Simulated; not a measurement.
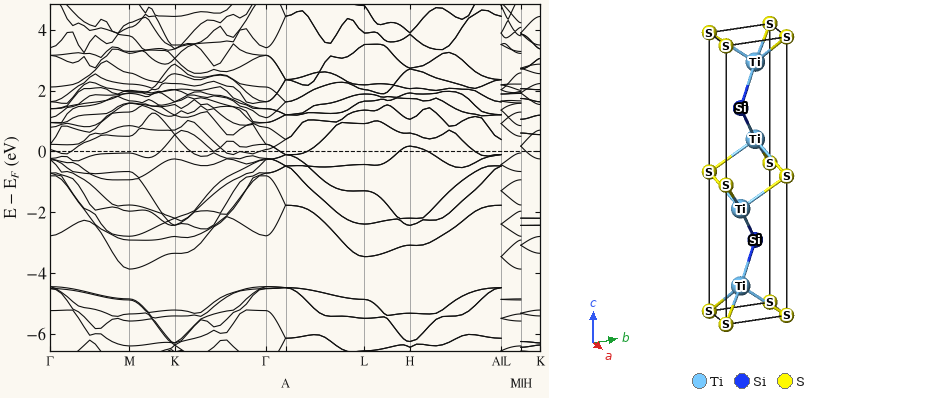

Band structure of Ti2SiS, space group P6_3/mmc (No. 194), 8 atoms in the cell, beside the structure. Computed with an electronic-structure code: DFT PBE, scalar-relativistic, plane waves, PAW, no spin polarisation, 12×12×4 k mesh, Gaussian smearing of 0.1 eV. Energies are counted from the Fermi level.

A metal: 4 bands cross the Fermi level along this path. At Γ the nearest levels lie 0.23 eV below and 0.06 eV above the Fermi level.

The structure is an invented one, so it need not be a known or stable phase.

The PBE single point behind this (8 atoms in its input) needed 2.9 min on one thread of Arm Neoverse V1, with a peak memory of 0.74 GiB. The host was shared with other jobs. The program was a development build.
